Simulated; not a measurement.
**KS3Br (model structure): optical spectrum from first principles**

Wanted: where KS3Br (model structure) starts to absorb, how strongly, and its refractive index. The cell was made here by substitution or stacking, whether or not such a phase is known. It was built so: All I replaced by Br and O replaced by S in the R3m structure of KIO3.

Method: DFT, PBE, plane-wave PAW, default files, scalar-relativistic, independent-particle optical response without local fields.

## 1. The structure

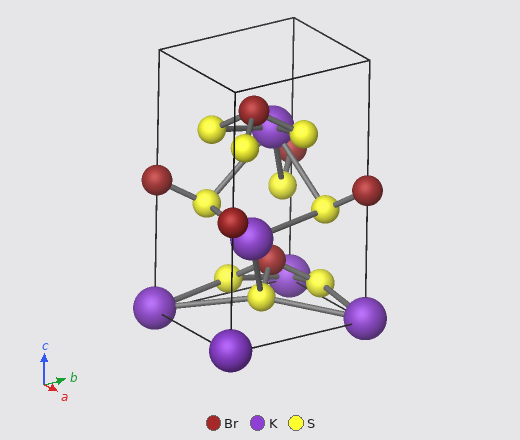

The cell as given, slightly off an axis (bromine red, potassium purple, sulfur yellow). This picture shows the conventional cell, with its axes. Bonds to atoms that aren't drawn are left out. Some periodic images of atoms are drawn too.

As a file:

```cif
data_structure
_symmetry_space_group_name_H-M 'P 1'
_symmetry_Int_Tables_number 1
_cell_length_a 5.2510
_cell_length_b 5.2510
_cell_length_c 5.2510
_cell_angle_alpha 89.217
_cell_angle_beta 89.217
_cell_angle_gamma 89.217
_cell_volume 144.74
loop_
_atom_site_label
_atom_site_type_symbol
_atom_site_fract_x
_atom_site_fract_y
_atom_site_fract_z
_atom_site_occupancy
Br1 Br 0.50000 0.50000 0.50000 1
K2 K 0.00930 0.00930 0.00930 1
S3 S 0.10720 0.54420 0.54420 1
S4 S 0.54420 0.54420 0.10720 1
S5 S 0.54420 0.10720 0.54420 1
```

## 2. Relaxation

The structure was built or cut out here, so it is relaxed before any spectrum is computed.

This step: DFT, PBE, plane-wave PAW, default files, scalar-relativistic, relaxation.

Contents of input.yaml:

```yaml
crystal:
  lattice:
    - [3.687534, 2.12899875, 3.07282867]
    - [-3.687534, 2.12899875, 3.07282867]
    - [0.0, -4.2579975, 3.07282867]
  atoms:
    - { symbol: Br, position: [0.5, 0.5, 0.5] }
    - { symbol: K, position: [0.0093, 0.0093, 0.0093] }
    - { symbol: S, position: [0.1072, 0.5442, 0.5442] }
    - { symbol: S, position: [0.5442, 0.5442, 0.1072] }
    - { symbol: S, position: [0.5442, 0.1072, 0.5442] }
kpoints:
  mp_grid: { grid: [4, 4, 4] }
scf:
  occupations: { method: fermi_dirac, width: 0.05 }
hamiltonian:
  xc: pbe
  pseudopotentials: { kind: paw }
output:
  forces: true
  stress: true
relax:
  f_tol: 0.02
  max_steps: 50
  cell: {}
```

Run with:

```sh
> dft run input.yaml --threads 2 --pin off --max-ram 5120MiB --backend cpu --events-out ev --progress --plain --runs-dir out
```

Numbers of over 12 decimals in the logs are rounded to 6 here.

The program printed:

```text
Engine: dft, aarch64-unknown-linux-gnu
Pseudopotentials: kind: paw
Pseudopotential: Br, paw, valence charge 7, recommended cutoff 420 eV (normal), Br.paw
Pseudopotential: K, paw, valence charge 9, recommended cutoff 420 eV (normal), K.paw
Pseudopotential: S, paw, valence charge 6, recommended cutoff 420 eV (normal), S.paw
Functional definition: PBE
  parameter kappa = 0.804
  parameter beta = 0.066725
  exchange = pbe_x(kappa = kappa, mu = beta*pi^2/3)
  correlation = pbe_c(beta = beta)
Crystal: 5 atoms, lattice volume = 144.744 Å³
Basis set: ecut = 420 eV, 2837 PW (Γ), exchange–correlation on 72×72×72 points (8 copies of the dense FFT grid, shifted against one another)
Bands: 22, of which v1, the nominal top of the filled ones, is band 17 counted from 1 (16 counted from 0)
Symmetry: 6 space group operations
Space group: R3m (ITA 160), of the structure as read, at distance tolerance 5.3e-5 Å
k-points: 13 of 64 (time reversal used)
Non-local potential: Br, projectors of the file, l = 0: 2, l = 1: 2, l = 2: 2
Non-local potential: K, projectors of the file, l = 0: 3, l = 1: 2, l = 2: 2
Non-local potential: S, projectors of the file, l = 0: 2, l = 1: 2, l = 2: 2
PAW form: soft (Blöchl's): semilocal exchange-correlation on the pseudo side does not see the compensation charge
PAW one-centre angular grid: Br, 110 points (default); XC on 64 Gauss nodes
PAW one-centre angular grid: K, 110 points (default); XC on 64 Gauss nodes
PAW one-centre angular grid: S, 110 points (default); XC on 64 Gauss nodes
Initial density: superposition of atomic densities (neutral atoms: chi_scale 0, normalization atom), corrected by the library's trained network
Initial wavefunctions: pseudopotential atomic-orbital guess
Functional: x = pbe(κ = 0.804, μ = 0.219515), c = pbe(β = 0.066725)
SCF iter   1: F=—  HF=-7025.066933 eV  |F-HF|=—  |Δ(HF+E_count)|=         —  Δρ=2.78e-3  dr2=2.36e-2  ethr=1.77e-3  ⟨swp⟩=7.5  Hψ=1727  notcnv=0
preconditioner: auto → Resta (q_TF=auto, 2.143 Å⁻¹)  ε∞=3.6  [insulator: Δε(μ)=0.384 eV  Ē_g=10.437 eV  σ=0.050 eV  W_gap=0.96  n_scr=26 (ndim 8)  ℏωp=16.9 eV  f_vac=0.024  D(μ)=0.03/eV (n_scr^D=0)  ε∞_Penn≈3.6]
SCF iter   2: F=—  HF=-7025.061273 eV  |F-HF|=—  |Δ(HF+E_count)|=   5.66e-3  Δρ=1.23e-3  dr2=3.86e-3  ethr=6.95e-5  ⟨swp⟩=2.1  Hψ=553  notcnv=0  defer=4
SCF iter   3: F=—  HF=-7025.060590 eV  |F-HF|=—  |Δ(HF+E_count)|=   6.84e-4  Δρ=3.45e-4  dr2=2.93e-4  ethr=1.13e-5  ⟨swp⟩=2.3  Hψ=452  notcnv=0  defer=4
SCF iter   4: F=—  HF=-7025.060614 eV  |F-HF|=—  |Δ(HF+E_count)|=   2.40e-5  Δρ=1.18e-4  dr2=3.55e-5  ethr=8.60e-7  ⟨swp⟩=2.2  Hψ=435  notcnv=0  defer=4
SCF iter   5: F=—  HF=-7025.060484 eV  |F-HF|=—  |Δ(HF+E_count)|=   1.30e-4  Δρ=3.87e-5  dr2=4.72e-6  ethr=1.04e-7  ⟨swp⟩=2.4  Hψ=461  notcnv=0  defer=4
SCF iter   6: F=—  HF=-7025.060484 eV  |F-HF|=—  |Δ(HF+E_count)|=   9.29e-7  Δρ=1.00e-5  dr2=1.87e-7  ethr=1.39e-8  ⟨swp⟩=2.1  Hψ=431  notcnv=0  defer=4
SCF iter   7: F=-7025.060485 eV  HF=-7025.060485 eV  |F-HF|=7.70e-9  |Δ(HF+E_count)|=   1.17e-7  Δρ=2.32e-6  dr2=9.54e-9  ethr=2.94e-10  ⟨swp⟩=5.0  Hψ=1151  notcnv=0
SCF 1 converged in 7 iterations: F = -7025.060485 eV  dr2 = 9.54e-9
  greatest PAW one-centre occupation: 0.987 electrons in one spin orbital (limit 2), on the K atom at site 1 (counted from 0), in its partial waves of l = 0
relax step   1: F+E_penalty+E_count = -7025.06048461 eV  Δ(F+E_penalty+E_count) = +0.000e0 eV  max|allowed force component| = 2.202e0 eV/Å  Δτ_max = 0.0000 Å  P = +5.216 GPa  Ω = 144.744 Å³  (7 SCF iters, dr2 threshold 1.00e-7 eV, accepted)
Crystal: 5 atoms, lattice volume = 149.815 Å³
Basis set: ecut = 420 eV, 2933 PW (Γ), exchange–correlation on 72×72×72 points (8 copies of the dense FFT grid, shifted against one another)
Initial density: handed on by an earlier stage of this run
Initial wavefunctions: those handed on with the density
iter 1 solved again at ethr=2.71e-3 eV; its pass at ethr=3.10e-3 eV (dr2=9.22e-1 eV) is discarded
SCF iter   1: F=—  HF=-7025.974746 eV  |F-HF|=—  |Δ(HF+E_count)|=         —  Δρ=2.33e-2  dr2=9.20e-1  ethr=2.71e-3  ⟨swp⟩=1.0  Hψ=1974  notcnv=0
preconditioner: auto → Resta (q_TF=auto, 2.131 Å⁻¹)  ε∞=3.8  [insulator: Δε(μ)=0.316 eV  Ē_g=9.959 eV  σ=0.050 eV  W_gap=0.65  n_scr=26 (ndim 8)  ℏωp=16.6 eV  f_vac=0.024  D(μ)=0.55/eV (n_scr^D=0)  ε∞_Penn≈3.8]
SCF iter   2: F=—  HF=-7025.709955 eV  |F-HF|=—  |Δ(HF+E_count)|=   2.65e-1  Δρ=1.03e-2  dr2=1.70e-1  ethr=2.71e-3  ⟨swp⟩=2.9  Hψ=468  notcnv=0
SCF iter   3: F=—  HF=-7025.655762 eV  |F-HF|=—  |Δ(HF+E_count)|=   5.42e-2  Δρ=1.75e-3  dr2=6.00e-3  ethr=5.00e-4  ⟨swp⟩=2.2  Hψ=496  notcnv=0
SCF iter   4: F=—  HF=-7025.655868 eV  |F-HF|=—  |Δ(HF+E_count)|=   1.06e-4  Δρ=4.23e-4  dr2=3.79e-4  ethr=1.77e-5  ⟨swp⟩=2.8  Hψ=489  notcnv=0
SCF iter   5: F=—  HF=-7025.656134 eV  |F-HF|=—  |Δ(HF+E_count)|=   2.66e-4  Δρ=1.12e-4  dr2=2.94e-5  ethr=1.11e-6  ⟨swp⟩=2.3  Hψ=461  notcnv=0
SCF iter   6: F=—  HF=-7025.656139 eV  |F-HF|=—  |Δ(HF+E_count)|=   5.09e-6  Δρ=4.17e-5  dr2=5.32e-6  ethr=8.64e-8  ⟨swp⟩=2.0  Hψ=487  notcnv=0
SCF iter   7: F=-7025.656140 eV  HF=-7025.656140 eV  |F-HF|=1.41e-7  |Δ(HF+E_count)|=   1.19e-6  Δρ=1.47e-5  dr2=3.91e-7  ethr=1.47e-9  ⟨swp⟩=3.9  Hψ=1318  notcnv=0
SCF 2 converged in 7 iterations: F = -7025.656140 eV  dr2 = 3.91e-7
relax step   2: F+E_penalty+E_count = -7025.65614048 eV  Δ(F+E_penalty+E_count) = -5.957e-1 eV  max|allowed force component| = 4.650e-1 eV/Å  Δτ_max = 0.1943 Å  P = +0.449 GPa  Ω = 149.815 Å³  energy of the carried Pulay correction = -1.486e-4 eV  (7 SCF iters, dr2 threshold 5.00e-7 eV, accepted)
Crystal: 5 atoms, lattice volume = 148.767 Å³
Basis set: ecut = 420 eV, 2897 PW (Γ), exchange–correlation on 72×72×72 points (8 copies of the dense FFT grid, shifted against one another)
iter 1 solved again at ethr=1.39e-4 eV; its pass at ethr=3.10e-3 eV (dr2=4.72e-2 eV) is discarded
SCF iter   1: F=—  HF=-7025.794467 eV  |F-HF|=—  |Δ(HF+E_count)|=         —  Δρ=5.89e-3  dr2=4.64e-2  ethr=1.39e-4  ⟨swp⟩=2.2  Hψ=1919  notcnv=0
preconditioner: auto → Resta (q_TF=auto, 2.133 Å⁻¹)  ε∞=3.8  [insulator: Δε(μ)=0.272 eV  Ē_g=9.931 eV  σ=0.050 eV  W_gap=0.60  n_scr=26 (ndim 8)  ℏωp=16.7 eV  f_vac=0.032  D(μ)=0.55/eV (n_scr^D=0)  ε∞_Penn≈3.8]
SCF iter   2: F=—  HF=-7025.783983 eV  |F-HF|=—  |Δ(HF+E_count)|=   1.05e-2  Δρ=2.58e-3  dr2=7.02e-3  ethr=1.36e-4  ⟨swp⟩=2.6  Hψ=452  notcnv=0
SCF iter   3: F=—  HF=-7025.782990 eV  |F-HF|=—  |Δ(HF+E_count)|=   9.93e-4  Δρ=7.05e-4  dr2=7.18e-4  ethr=2.06e-5  ⟨swp⟩=2.2  Hψ=487  notcnv=0
[...]
relax step  11: F+E_penalty+E_count = -7028.10524607 eV  Δ(F+E_penalty+E_count) = -2.703e-1 eV  max|allowed force component| = 8.357e-1 eV/Å  Δτ_max = 0.1364 Å  P = +1.229 GPa  Ω = 179.113 Å³  energy of the carried Pulay correction = -9.167e-4 eV  (7 SCF iters, dr2 threshold 5.00e-7 eV, accepted)
relax step  12: F+E_penalty+E_count = -7028.22643848 eV  Δ(F+E_penalty+E_count) = -1.212e-1 eV  max|allowed force component| = 4.451e-1 eV/Å  Δτ_max = 0.1368 Å  P = +0.688 GPa  Ω = 177.755 Å³  energy of the carried Pulay correction = -8.841e-4 eV  (7 SCF iters, dr2 threshold 5.00e-7 eV, accepted)
relax step  13: F+E_penalty+E_count = -7028.33816624 eV  Δ(F+E_penalty+E_count) = -1.117e-1 eV  max|allowed force component| = 2.288e-1 eV/Å  Δτ_max = 0.1943 Å  P = -0.105 GPa  Ω = 177.681 Å³  energy of the carried Pulay correction = -8.823e-4 eV  (7 SCF iters, dr2 threshold 5.00e-7 eV, accepted)
relax step  14: F+E_penalty+E_count = -7028.42563637 eV  Δ(F+E_penalty+E_count) = -8.747e-2 eV  max|allowed force component| = 2.199e-1 eV/Å  Δτ_max = 0.1948 Å  P = -0.362 GPa  Ω = 177.551 Å³  energy of the carried Pulay correction = -8.792e-4 eV  (7 SCF iters, dr2 threshold 5.00e-7 eV, accepted)
relax step  15: F+E_penalty+E_count = -7028.53023833 eV  Δ(F+E_penalty+E_count) = -1.046e-1 eV  max|allowed force component| = 2.570e-1 eV/Å  Δτ_max = 0.1947 Å  P = -0.398 GPa  Ω = 173.854 Å³  energy of the carried Pulay correction = -7.891e-4 eV  (6 SCF iters, dr2 threshold 5.00e-7 eV, accepted)
relax step  16: F+E_penalty+E_count = -7028.57327928 eV  Δ(F+E_penalty+E_count) = -4.304e-2 eV  max|allowed force component| = 2.322e-1 eV/Å  Δτ_max = 0.1949 Å  P = +0.187 GPa  Ω = 169.165 Å³  energy of the carried Pulay correction = -6.718e-4 eV  (6 SCF iters, dr2 threshold 5.00e-7 eV, accepted)
relax step  17: F+E_penalty+E_count = -7028.55531931 eV  Δ(F+E_penalty+E_count) = +1.796e-2 eV  max|allowed force component| = 1.149e-1 eV/Å  Δτ_max = 0.1938 Å  P = +0.697 GPa  Ω = 158.364 Å³  energy of the carried Pulay correction = -3.880e-4 eV  (6 SCF iters, dr2 threshold 5.00e-7 eV, rejected (line search))
relax step  18: F+E_penalty+E_count = -7028.58734382 eV  Δ(F+E_penalty+E_count) = -1.406e-2 eV  max|allowed force component| = 7.177e-2 eV/Å  Δτ_max = 0.0924 Å  P = -0.048 GPa  Ω = 169.016 Å³  energy of the carried Pulay correction = -6.680e-4 eV  (9 SCF iters, accepted)
relax step  19: F+E_penalty+E_count = -7028.59247812 eV  Δ(F+E_penalty+E_count) = -5.134e-3 eV  max|allowed force component| = 7.807e-2 eV/Å  Δτ_max = 0.0603 Å  P = -0.008 GPa  Ω = 169.752 Å³  energy of the carried Pulay correction = -6.867e-4 eV  (6 SCF iters, dr2 threshold 3.22e-7 eV, accepted)
relax step  20: F+E_penalty+E_count = -7028.59350228 eV  Δ(F+E_penalty+E_count) = -1.024e-3 eV  max|allowed force component| = 6.571e-2 eV/Å  Δτ_max = 0.0092 Å  P = -0.086 GPa  Ω = 168.121 Å³  energy of the carried Pulay correction = -6.452e-4 eV  (5 SCF iters, dr2 threshold 3.81e-7 eV, accepted)
relax step  21: F+E_penalty+E_count = -7028.59373233 eV  Δ(F+E_penalty+E_count) = -2.301e-4 eV  max|allowed force component| = 1.156e-3 eV/Å  Δτ_max = 0.0037 Å  P = +0.004 GPa  Ω = 168.056 Å³  energy of the carried Pulay correction = -6.436e-4 eV  (4 SCF iters, dr2 threshold 2.70e-7 eV, accepted)
Basis set: ecut = 420 eV, 3299 PW (Γ), exchange–correlation on 80×80×80 points (8 copies of the dense FFT grid, shifted against one another)
Initial wavefunctions: pseudopotential atomic-orbital guess (no wavefunctions were taken with the density)
iter 1 solved again at ethr=3.80e-7 eV; its pass at ethr=3.10e-3 eV (dr2=1.29e-4 eV) is discarded
SCF iter   1: F=—  HF=-7028.595646 eV  |F-HF|=—  |Δ(HF+E_count)|=         —  Δρ=8.18e-5  dr2=1.21e-6  ethr=3.80e-7  ⟨swp⟩=3.2  Hψ=2430  notcnv=0
preconditioner: auto → Resta (q_TF=auto, 2.090 Å⁻¹)  ε∞=3.3  [insulator: Δε(μ)=1.520 eV  Ē_g=10.694 eV  σ=0.050 eV  W_gap=1.00  n_scr=26 (ndim 8)  ℏωp=16.2 eV  f_vac=0.071  D(μ)=0.00/eV (n_scr^D=0)  ε∞_Penn≈3.3]
SCF iter   2: F=—  HF=-7028.595535 eV  |F-HF|=—  |Δ(HF+E_count)|=   1.11e-4  Δρ=4.34e-5  dr2=3.29e-7  ethr=3.56e-9  ⟨swp⟩=2.1  Hψ=434  notcnv=0
SCF iter   3: F=—  HF=-7028.595540 eV  |F-HF|=—  |Δ(HF+E_count)|=   5.00e-6  Δρ=2.09e-6  dr2=5.84e-9  ethr=9.69e-10  ⟨swp⟩=2.0  Hψ=494  notcnv=0
SCF iter   4: F=—  HF=-7028.595540 eV  |F-HF|=—  |Δ(HF+E_count)|=   3.33e-9  Δρ=6.03e-7  dr2=4.49e-10  ethr=1.72e-11  ⟨swp⟩=2.2  Hψ=461  notcnv=0
SCF iter   5: F=—  HF=-7028.595540 eV  |F-HF|=—  |Δ(HF+E_count)|=  6.44e-10  Δρ=1.48e-7  dr2=6.98e-11  ethr=1.00e-12  ⟨swp⟩=5.1  Hψ=1155  notcnv=0
SCF iter   6: F=-7028.595540 eV  HF=-7028.595540 eV  |F-HF|=1.82e-12  |Δ(HF+E_count)|=  2.09e-11  Δρ=4.67e-8  dr2=5.67e-12  ethr=1.00e-12  ⟨swp⟩=5.0  Hψ=1030  notcnv=0
SCF 22 converged in 6 iterations: F = -7028.595540 eV  dr2 = 5.67e-12
relax step  22: F+E_penalty+E_count = -7028.59554027 eV  Δ(F+E_penalty+E_count) = -1.808e-3 eV  max|allowed force component| = 5.079e-4 eV/Å  Δτ_max = 0.0000 Å  P = +0.022 GPa  Ω = 168.056 Å³  stress off target by 4.56e-2 GPa  SCF on the basis re-selected at this cell (its energy is not comparable with the rows above)  (6 SCF iters)
basis re-selected at this cell: Δ(F+E_penalty+E_count) = -1.808e-3 eV, ΔP = +0.018 GPa vs the last step (what re-selecting the basis moved, of the pressure what is left beyond the Pulay correction that the steps carried, after the strain that the cell walked since its last selection, with what the two solves' SCF thresholds leave and, on support functions, any second-order correction that the steps lacked; it is no measure of the basis error at this ecutwfc). The dense FFT grid was sized anew with the basis: this SCF ran on 40×40×40 points, the steps before it on 36×36×36, so part of this shift can come from that change (see relax.cell in the input reference). [rest of the remark cut]
SCF converged after 6 iterations
Free energy (F): -7028.595540 eV
Harris-Foulkes:  -7028.595540 eV  (|F-HF|=1.82e-12)
Internal energy: -7028.595540 eV  (E = F + TS)
E sigma→0 (E₀):  -7028.595540 eV
Entropy (-TS):   -0.000000 eV (-0.000 meV/atom)
Fermi energy:    2.539822 eV
--- Per-component energies (eV) ---
  E_band       = -221.117813
  E_kinetic    = 702.108132
  E_local      = -1496.407182  (includes V_loc(G=0)·N_el)
  E_nonlocal   = 170.060476
  E_hartree    = 492.420415
  E_xc         = -687.962041
  E_vxc        = -526.482204  (∫ρ·V_xc dr)
  E_paw        = -4829.052849  (= ΣΔE_a)
  E_vpaw       = -55.237867  (= ΣTr[D̂ρ^β])
  E_aug_tail   = 0.000001  (compensation charges beyond the density's cutoff)
  E_ewald      = -1379.762492
  E_smearing   = -0.000000  (= −TS)
  E_closure    = -0.000000  (closes the sum)
  Σ components = -7028.595540   (vs F -7028.595540, Δ=0.00e0)
--- Forces (eV/Å), atoms counted from 1 ---
  atom   1  Br     0.00000000     0.00000000    -0.00008187
  atom   2  K      0.00000000    -0.00000000    -0.00050752
  atom   3  S     -0.00014915    -0.00008611     0.00019705
  atom   4  S      0.00000000     0.00017222     0.00019705
  atom   5  S      0.00014915    -0.00008611     0.00019705
  max |Σ_I F_I| component: 1.76e-6 eV/Å
--- Stress (GPa, compression-positive) ---
        0.009700      -0.000000      -0.000000
        0.000000       0.009700       0.000000
       -0.000000       0.000000       0.045603
  P = ⅓ Tr σ = 0.0217 GPa (0.217 kbar)
--- Relaxed structure (21 steps of the walk, 20 accepted, 1 SCFs on fresh bases) ---
  F+E_penalty+E_count = -7028.59554027 eV   max|allowed force component| = 5.079e-4 eV/Å   (the final SCF, on the basis selected at the relaxed cell)
  cell:  # Å, volume = 168.0555 Å³
    - [3.787263, 2.186577, 3.382293]
    - [-3.787263, 2.186577, 3.382293]
    - [1.026627467056626e-17, -4.373155, 3.382293]
  atoms:
    - { symbol: Br, position: [0.370016, 0.370016, 0.370016] }
    - { symbol: K, position: [0.058406, 0.058406, 0.058406] }
    - { symbol: S, position: [-0.053927, 0.665203, 0.665203] }
    - { symbol: S, position: [0.665203, 0.665203, -0.053927] }
    - { symbol: S, position: [0.665203, -0.053927, 0.665203] }
```

Run time: 43 s. Hardware: 2 threads of Arm Neoverse V1, shared host; peak memory 0.31 GiB; 83 s of CPU time.

Relaxation path:

```csv
step,energy less that of the first step (eV),largest force component (eV/Å),pressure (GPa),volume (Å³)
1,0.0000,2.2024,5.22,144.74
2,-0.5957,0.4650,0.45,149.82
3,-0.7224,0.1301,-0.17,148.77
4,-0.8613,0.1367,0.20,142.77
5,-0.9414,0.2862,0.97,140.21
6,-1.0005,0.3506,1.05,142.68
7,-1.1216,0.9614,1.40,145.67
8,-1.7686,1.9261,4.23,143.57
9,-2.0776,1.4171,8.14,147.09
10,-2.7744,0.7852,1.10,165.41
11,-3.0448,0.8357,1.23,179.11
12,-3.1660,0.4451,0.69,177.75
13,-3.2777,0.2288,-0.10,177.68
14,-3.3652,0.2199,-0.36,177.55
15,-3.4698,0.2570,-0.40,173.85
16,-3.5128,0.2322,0.19,169.16
17,-3.4948,0.1149,0.70,158.36
18,-3.5269,0.0718,-0.05,169.02
19,-3.5320,0.0781,-0.01,169.75
20,-3.5330,0.0657,-0.09,168.12
21,-3.5332,0.0012,0.00,168.06
22*,-3.5351,0.0005,0.02,168.06
```

Relaxation steps marked * repeat the geometry before them on a plane-wave basis chosen anew for their cell, so energy and pressure can jump there. Relaxation step 17 was tried and not accepted.

The run keeps the 6 symmetry operations that it works with, so distortions that break them were not tested.

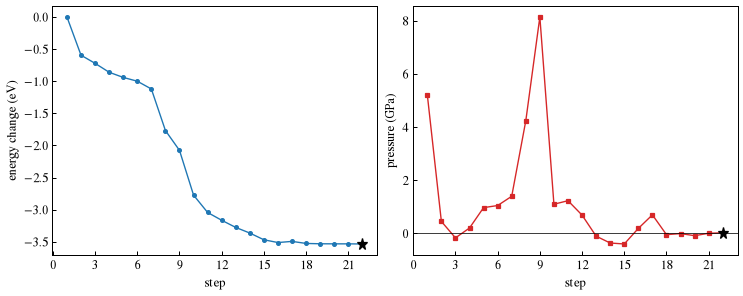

Energy and pressure along the relaxation. Stars mark steps on a basis chosen anew.

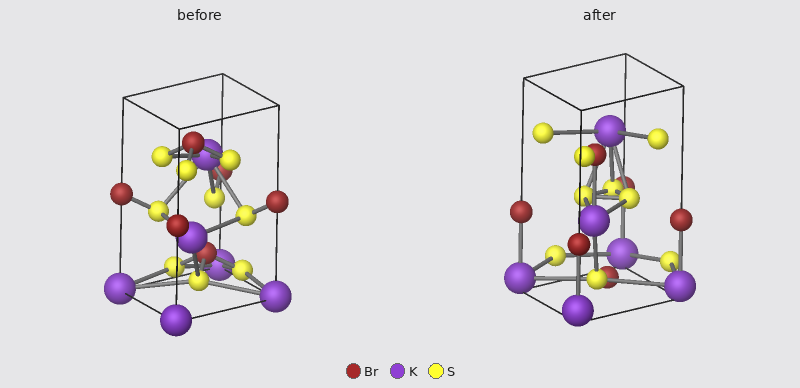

The structure before and after the relaxation, drawn at the same scale. Bonds to atoms that aren't drawn are left out.

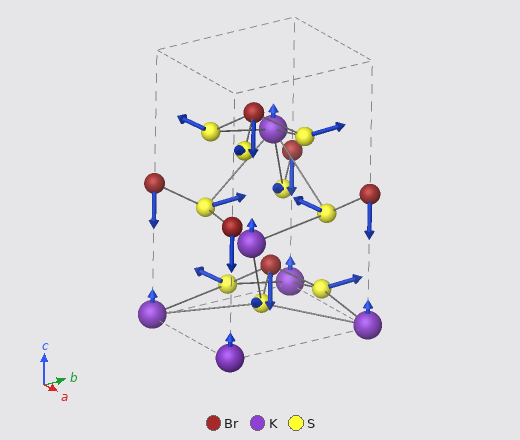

Displacements in the relaxation, scaled, measured against the changing cell; the longest in the cell stands for 1.32 Å. Bonds to atoms that aren't drawn are left out. Some periodic images of atoms are drawn too.

```
conventional cell, symmetrised  before   after   change
                         a (Å)   7.375   7.575   +2.7 %
                         b (Å)   7.375   7.575   +2.7 %
                         c (Å)   9.218  10.147  +10.1 %
              volume (Å³/atom)   28.95   33.61  +16.1 %
```

The atoms that moved most (Å, as changes of fractional coordinates times the final cell):

```
atom      dx      dy      dz  length
 Br1   0.000   0.000  -1.319   1.319
  S3  -1.068  -0.617   0.274   1.264
  S5   1.068  -0.617   0.274   1.264
  S4   0.000   1.234   0.274   1.264
  K2   0.000   0.000   0.498   0.498
```

Final coordinates:

```xyz
5
Lattice="3.7873 2.1866 3.3823 -3.7873 2.1866 3.3823 0.0000 -4.3732 3.3823" Properties=species:S:1:pos:R:3 pbc="T T T"
Br    0.0000    0.0000    3.7545
K     0.0000    0.0000    0.5926
S    -2.7235   -1.5724    4.3174
S     0.0000    3.1449    4.3174
S     2.7235   -1.5724    4.3174
```

The relaxation ends with a largest force component of 5.1e-4 eV/Å and a pressure of 0.02 GPa.

(Part 1 of 3 ends here.)

[Logs are printed without paths, hosts, clocks, repeated set-up lines and the standing remarks that a program may print on its own settings, such as how far it seeks lower states.]

[Hosts, paths, dates, database ids (printed as entryN), source tags and the programs' standing remarks are cut or masked in the printed files.]
